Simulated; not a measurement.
Single-point calculation of Si$_{8}$SO$_{15}$

- system: Si$_{8}$SO$_{15}$ (defect cell, 24 atoms in the cell)
- method: DFT, PBEsol, plane waves, PAW, no spin polarisation

The structure derives from a Materials Project entry.

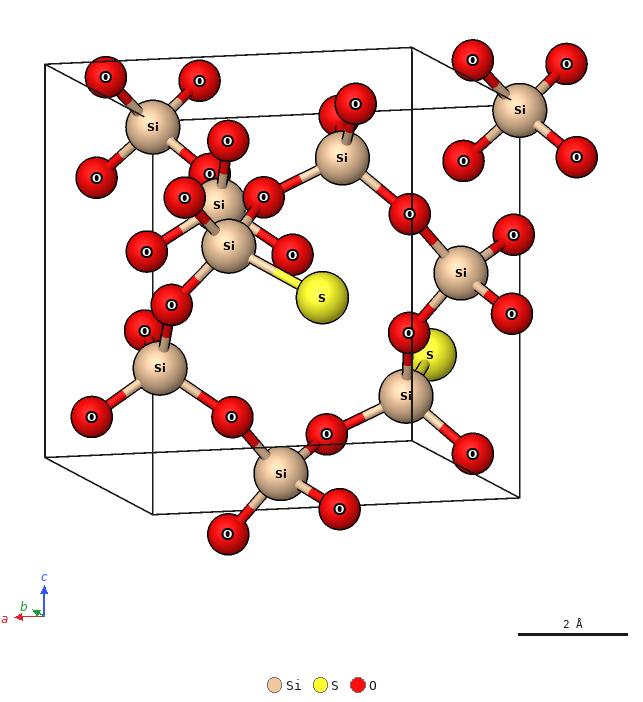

**Figure 1.** The structure (ball-and-stick view of the cell of the calculation, seen at an oblique angle; bonded neighbours outside the cell are drawn too). An atom can appear more than once, as a periodic image. Near neighbours in the periodic cell (some may lie outside the picture): Si has 3 O at 1.62 to 1.64 Å and 1 S at 2.10 Å; Si has 4 O at 1.61 to 1.63 Å; S has 2 Si at 2.10 Å; O has 2 Si at 1.61 to 1.64 Å.

## Input
```yaml
crystal:
  lattice:
    - [-4.9817508079, -4.9817508079, 0.0]
    - [-4.9817508079, 4.9817508079, 0.0]
    - [0.0, 0.0, -7.3354258847]
  atoms:
    - { symbol: Si, position: [0.5033609331, -0.0146211065, 0.5182617624] }
    - { symbol: Si, position: [0.505681277, 0.4943584509, 0.0115643447] }
    - { symbol: Si, position: [1.0116380087, 0.5062493918, 0.4985319518] }
    - { symbol: Si, position: [0.9957457883, 1.0141979855, -0.0170548883] }
    - { symbol: Si, position: [0.2353788935, 0.2533609331, 0.2317382376] }
    - { symbol: Si, position: [0.2641979855, 0.7457457883, 0.7670548883] }
    - { symbol: Si, position: [0.7562493918, 0.7616380087, 0.2514680482] }
    - { symbol: Si, position: [0.7443584509, 0.255681277, 0.7384356553] }
    - { symbol: S, position: [0.2454197504, -0.0045802496, 0.375] }
    - { symbol: O, position: [0.3224527433, 0.5734909666, 0.9018138303] }
    - { symbol: O, position: [0.8460760948, 0.5960760948, 0.375] }
    - { symbol: O, position: [0.8234909666, 0.0724527433, 0.8481861697] }
    - { symbol: O, position: [0.0667375541, 0.2079150951, 0.0848929782] }
    - { symbol: O, position: [0.1042165922, 0.6654338782, 0.6292443568] }
    - { symbol: O, position: [0.5869034223, 0.6673735045, 0.1334157576] }
    - { symbol: O, position: [0.5654032609, 0.1831246648, 0.6157881241] }
    - { symbol: O, position: [0.4331246648, 0.3154032609, 0.1342118759] }
    - { symbol: O, position: [0.4579150951, 0.8167375541, 0.6651070218] }
    - { symbol: O, position: [0.9154338782, 0.8542165922, 0.1207556432] }
    - { symbol: O, position: [0.9173735045, 0.3369034223, 0.6165842424] }
    - { symbol: O, position: [0.1763631521, 0.4264804828, 0.3650486447] }
    - { symbol: O, position: [0.1752485723, 0.9252485723, 0.875] }
    - { symbol: O, position: [0.6764804828, 0.9263631521, 0.3849513553] }
    - { symbol: O, position: [0.6707495366, 0.4207495366, 0.875] }
  host:
    lattice:
      - [-2.490875404, 2.490875404, 3.6677129423]
      - [2.490875404, -2.490875404, 3.6677129423]
      - [2.490875404, 2.490875404, -3.6677129423]
    atoms:
      - { symbol: Si, position: [0.0, 0.0, 0.0] }
      - { symbol: Si, position: [0.75, 0.25, 0.5] }
      - { symbol: O, position: [0.375, 0.2214284677, 0.3464284677] }
      - { symbol: O, position: [0.9714284677, 0.625, 0.8464284677] }
      - { symbol: O, position: [0.7785715323, 0.125, 0.1535715323] }
      - { symbol: O, position: [0.875, 0.0285715323, 0.6535715323] }
basis:
  ecutwfc: 420
  xc_grid: 2
kpoints:
  mp_grid: { grid: [2, 2, 2], shift: [0.5, 0.5, 0.5] }
hamiltonian:
  xc: pbesol
scf:
  occupations: { method: gaussian, width: 0.02 }
output:
  forces: true
  eigenvalues: true
```

Run on 8 threads of Arm Neoverse V1, 24 GiB of memory available, shared host.

Run as:
```bash
dft run input.yaml --threads 8 --pin off --max-ram 16384MiB --backend cpu --events-out ev --progress --plain --runs-dir out
```

## Output
```
Engine: dft, aarch64-unknown-linux-gnu
Pseudopotentials: kind: paw
Pseudopotential: Si, paw, valence charge 4, recommended cutoff 420 eV (normal), Si.paw
Pseudopotential: S, paw, valence charge 6, recommended cutoff 420 eV (normal), S.paw
Pseudopotential: O, paw, valence charge 6, recommended cutoff 420 eV (normal), O.paw
Functional definition: PBEsol
  exchange = pbesol_x
  correlation = pbesol_c
Crystal: 24 atoms, lattice volume = 364.099 Å³
Basis set: ecut = 420 eV, 7109 PW (Γ), exchange–correlation on 96×96×100 points (8 copies of the dense FFT grid, shifted against one another)
Bands: 88, of which v1, the nominal top of the filled ones, is band 64 counted from 1 (63 counted from 0)
Symmetry: 2 space group operations
Space group: C2 (ITA 5), of the structure as read, at distance tolerance 7.1e-5 Å
k-points: 3 of 8 (time reversal used)
Non-local potential: Si, projectors of the file, l = 0: 2, l = 1: 2, l = 2: 2
Non-local potential: S, projectors of the file, l = 0: 2, l = 1: 2, l = 2: 2
Non-local potential: O, projectors of the file, l = 0: 2, l = 1: 2, l = 2: 1
PAW form: soft (Blöchl's): semilocal exchange-correlation on the pseudo side does not see the compensation charge
PAW frozen core: Si, regenerated for the run's functional, and the local potential with it (the file was generated under x = pbe(κ = 0.804, μ = 0.2195149727645171), c = pbe(β = 0.06672455060314922))
PAW frozen core: S, regenerated for the run's functional, and the local potential with it (the file was generated under x = pbe(κ = 0.804, μ = 0.2195149727645171), c = pbe(β = 0.06672455060314922))
PAW frozen core: O, regenerated for the run's functional, and the local potential with it (the file was generated under x = pbe(κ = 0.804, μ = 0.2195149727645171), c = pbe(β = 0.06672455060314922))
PAW one-centre angular grid: Si, 110 points (default); XC on 64 Gauss nodes
PAW one-centre angular grid: S, 110 points (default); XC on 64 Gauss nodes
PAW one-centre angular grid: O, 110 points (default); XC on 64 Gauss nodes
Initial density: superposition of atomic densities (neutral atoms: chi_scale 0, normalization atom), corrected by the library's trained network
Initial wavefunctions: pseudopotential atomic-orbital guess
Functional: x = pbesol(κ = 0.804, μ = 0.12345679012345678), c = pbesol(β = 0.046)
SCF iter   1: F=—  HF=-14295.899432 eV  |F-HF|=—  |Δ(HF+E_count)|=         —  Δρ=1.00e-2  dr2=2.74e-1  ethr=1.77e-3  ⟨swp⟩=7.7  Hψ=1377  notcnv=0  defer=22
preconditioner: auto → Resta (q_TF=auto, 2.292 Å⁻¹)  ε∞=2.9  [insulator: Δε(μ)=5.632 eV  Ē_g=15.889 eV  σ=0.020 eV  W_gap=1.00  n_scr=80 (ndim 8)  ℏωp=22.0 eV  f_vac=0.217  D(μ)=0.00/eV (n_scr^D=0)  ε∞_Penn≈2.9]
SCF iter   2: F=—  HF=-14295.822800 eV  |F-HF|=—  |Δ(HF+E_count)|=   7.66e-2  Δρ=1.60e-3  dr2=5.16e-3  ethr=2.14e-4  ⟨swp⟩=2.0  Hψ=468  notcnv=0  defer=54
SCF iter   3: F=—  HF=-14295.823772 eV  |F-HF|=—  |Δ(HF+E_count)|=   9.72e-4  Δρ=6.76e-4  dr2=1.34e-3  ethr=4.03e-6  ⟨swp⟩=2.0  Hψ=375  notcnv=0  defer=12
automatic band count: iteration 3 solves 74 bands in place of 88: the levels show a gap, and the empty bands left out lie too high to hold charge; the band table lists the bands solved (type scf.n_extra_bands for more)
SCF iter   4: F=—  HF=-14295.824686 eV  |F-HF|=—  |Δ(HF+E_count)|=   9.14e-4  Δρ=2.59e-4  dr2=2.18e-4  ethr=1.05e-6  ⟨swp⟩=2.0  Hψ=339  notcnv=0  defer=12
SCF iter   5: F=—  HF=-14295.824756 eV  |F-HF|=—  |Δ(HF+E_count)|=   6.95e-5  Δρ=6.33e-5  dr2=1.90e-5  ethr=1.70e-7  ⟨swp⟩=2.0  Hψ=363  notcnv=0  defer=12
SCF iter   6: F=—  HF=-14295.824790 eV  |F-HF|=—  |Δ(HF+E_count)|=   3.45e-5  Δρ=2.09e-5  dr2=2.57e-6  ethr=1.49e-8  ⟨swp⟩=2.0  Hψ=357  notcnv=0  defer=12
SCF iter   7: F=—  HF=-14295.824795 eV  |F-HF|=—  |Δ(HF+E_count)|=   4.84e-6  Δρ=7.22e-6  dr2=2.40e-7  ethr=2.01e-9  ⟨swp⟩=2.0  Hψ=357  notcnv=0  defer=12
SCF iter   8: F=-14295.824795 eV  HF=-14295.824795 eV  |F-HF|=3.36e-8  |Δ(HF+E_count)|=   3.33e-7  Δρ=5.85e-6  dr2=9.82e-8  ethr=7.81e-11  ⟨swp⟩=13.7  Hψ=1122  notcnv=0
SCF 1 converged in 8 iterations: F = -14295.824795 eV  dr2 = 9.82e-8
  greatest PAW one-centre occupation: 0.862 electrons in one spin orbital (limit 2), on the O atom at site 17 (counted from 0), in its partial waves of l = 0
SCF converged after 8 iterations
Free energy (F): -14295.824795 eV
Harris-Foulkes:  -14295.824795 eV  (|F-HF|=3.36e-8)
Internal energy: -14295.824795 eV  (E = F + TS)
E sigma→0 (E₀):  -14295.824795 eV
Fermi energy:    4.834727 eV
--- Per-component energies (eV) ---
  E_band       = -706.544346
  E_kinetic    = 3135.752201
  E_local      = -8853.992398  (includes V_loc(G=0)·N_el)
  E_nonlocal   = 948.634842
  E_hartree    = 3259.442259
  E_xc         = -1635.247790
  E_vxc        = -1875.864942  (∫ρ·V_xc dr)
  E_paw        = -6877.767222  (= ΣΔE_a)
  E_vpaw       = -579.996245  (= ΣTr[D̂ρ^β])
  E_aug_tail   = 0.038767  (compensation charges beyond the density's cutoff)
  E_ewald      = -4273.529209
  E_core_change = 0.843753  (= ΣΔE_core)
  E_smearing   = -0.000000  (= −TS)
  E_closure    = -0.000000  (closes the sum)
  Σ components = -14295.824795   (vs F -14295.824795, Δ=0.00e0)
--- Forces (eV/Å), atoms counted from 1 ---
  atom   1  Si    -0.00935881    -0.00931583    -0.01667629
  atom   2  Si     0.00090397    -0.00832436     0.01295991
  atom   3  Si     0.00393462     0.00312251    -0.00768302
  atom   4  Si     0.00847936     0.01924608    -0.00596104
  atom   5  Si    -0.00935881     0.00931583     0.01667629
  atom   6  Si     0.00847936    -0.01924608     0.00596104
  atom   7  Si     0.00393462    -0.00312251     0.00768302
  atom   8  Si     0.00090397     0.00832436    -0.01295991
  atom   9  S      0.00166395     0.00000000     0.00000000
  atom  10  O     -0.00633313     0.00173189    -0.00244265
  atom  11  O     -0.00026999     0.00000000     0.00000000
  atom  12  O     -0.00633313    -0.00173189     0.00244265
  atom  13  O      0.00895311    -0.00327061     0.00457473
  atom  14  O     -0.00711697     0.00390308     0.00037425
  atom  15  O     -0.00296986     0.00135448    -0.00638392
  atom  16  O      0.00262761     0.01303702     0.00344572
  atom  17  O      0.00262761    -0.01303702    -0.00344572
  atom  18  O      0.00895311     0.00327061    -0.00457473
  atom  19  O     -0.00711697    -0.00390308    -0.00037425
  atom  20  O     -0.00296986    -0.00135448     0.00638392
  atom  21  O      0.00352005     0.00151224    -0.00961621
  atom  22  O     -0.00412168     0.00000000     0.00000000
  atom  23  O      0.00352005    -0.00151224     0.00961621
  atom  24  O     -0.00252268     0.00000000     0.00000000
  max |Σ_I F_I| component: 2.95e-5 eV/Å
--- Band table (eV) ---
  k-point 0: bands = ["-17.9262", "-17.5894", "-17.5771", "-17.4070", "-16.8849", "-16.8646", "-16.6379", "-16.3560", "-16.1289", "-16.1179", "-16.1107", "-16.0919", "-16.0614", "-16.0380", "-16.0215", "-9.7362", "-7.7544", "-6.9783", "-6.8990", "-6.5568", "-5.5506", "-5.3897", "-5.2804", "-4.7045", "-4.4154", "-4.2188", "-4.0906", "-4.0399", "-4.0121", "-3.9053", "-3.8822", "-2.8849", "-1.9053", "-1.8368", "-1.7695", "-1.6268", "-1.5779", "-1.5151", "-1.3047", "-1.2583", "-1.1705", "-1.0874", "-1.0395", "-0.9521", "-0.8263", "-0.7477", "-0.6247", "-0.5402", "-0.4510", "-0.3813", "-0.1953", "-0.1242", "0.0899", "0.1068", "0.2958", "0.3315", "0.3986", "0.5383", "0.6312", "0.7105", "0.7808", "0.8494", "1.0427", "2.0001", "7.7237", "8.3295", "8.6893", "8.9352", "9.1966", "9.4539", "9.5689", "9.9471", "10.1535", "10.2507"]
  k-point 1: bands = ["-17.9417", "-17.5919", "-17.5808", "-17.3302", "-16.8813", "-16.8682", "-16.7813", "-16.2536", "-16.1328", "-16.1228", "-16.1050", "-16.0907", "-16.0644", "-16.0462", "-16.0202", "-9.7503", "-7.7353", "-7.0192", "-6.9396", "-6.4176", "-5.5411", "-5.4476", "-5.3507", "-4.6157", "-4.3709", "-4.2067", "-4.1748", "-4.0451", "-3.9986", "-3.9415", "-3.8568", "-2.9181", "-1.9796", "-1.8349", "-1.7519", "-1.5885", "-1.5529", "-1.5081", "-1.2617", "-1.2100", "-1.1462", "-1.1400", "-1.0876", "-0.9670", "-0.8040", "-0.6931", "-0.6326", "-0.4824", "-0.4406", "-0.3481", "-0.2631", "-0.1824", "0.0207", "0.0862", "0.1956", "0.4033", "0.4862", "0.5440", "0.6226", "0.6749", "0.7383", "0.8723", "1.1111", "1.9859", "7.6894", "8.4238", "8.7079", "8.9541", "9.1276", "9.3292", "9.6483", "10.0853", "10.1602", "10.3019"]
  k-point 2: bands = ["-17.9252", "-17.5985", "-17.5698", "-17.4057", "-16.8832", "-16.8774", "-16.6280", "-16.3393", "-16.1388", "-16.1158", "-16.1050", "-16.0973", "-16.0792", "-16.0340", "-16.0169", "-9.7331", "-7.7395", "-6.9448", "-6.8650", "-6.6964", "-5.5326", "-5.4331", "-5.1704", "-4.6887", "-4.4591", "-4.2066", "-4.1751", "-4.0366", "-3.9918", "-3.9066", "-3.8418", "-2.8522", "-1.8964", "-1.8049", "-1.7452", "-1.6039", "-1.5943", "-1.5175", "-1.3903", "-1.2522", "-1.2231", "-1.1122", "-1.0239", "-0.9058", "-0.7587", "-0.7472", "-0.6325", "-0.4918", "-0.4641", "-0.3359", "-0.2859", "-0.1425", "0.0051", "0.0574", "0.2099", "0.3805", "0.4294", "0.5475", "0.6518", "0.6945", "0.8039", "0.8437", "1.1247", "1.9964", "7.6693", "8.3714", "8.7773", "8.8908", "9.3080", "9.4609", "9.6105", "9.9055", "10.0722", "10.2220"]
```

## Summary

```tsv
quantity	value
outcome	converged
electrons treated	128
free energy	−14295.8248 eV
Fermi energy	4.835 eV
gap on the k-point mesh	5.67 eV
largest force (length of the vector)	0.022 eV/Å
wall time	1.9 s (CPU time 13 s)
peak memory	0.74 GiB
```
